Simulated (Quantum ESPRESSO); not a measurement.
# SnI₄: zone-centre modes as displacements

SnI₄, cubic, space group P4̄3m (No. 215). The arrows show how the atoms move in one of the vibrations at the zone centre; half a period later all arrows turn round. Modes computed with LDA in Quantum ESPRESSO by linear response (a plane-wave cutoff of 871 eV and 6 × 6 × 6 k-points), at the computed lattice constants.

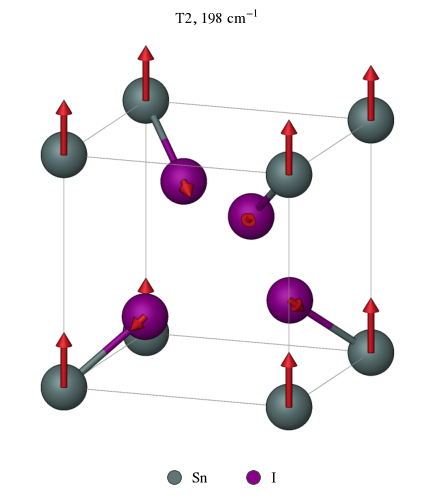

The T2 mode at 198 cm⁻¹ is threefold, so the motion can also point elsewhere; in it Sn has 63 % of the kinetic energy.

Wall times in the study that this comes from, which may hold more runs than are used here (LDA, SnI4, 5 atoms, k-mesh 6×6×6, cutoff 64 Ry), all on 8 MPI ranks of Arm Neoverse V2, shared host:

| program | run | wall time |
| --- | --- | --- |
| Quantum ESPRESSO's pw.x | SCF | 15 s |
| Quantum ESPRESSO's ph.x | phonons by linear response | 12 min |

Each time is that of one step. Some steps read the files of earlier runs, which need not all be listed here.

[This study's Quantum ESPRESSO runs used a patched development version (8.0dev).]
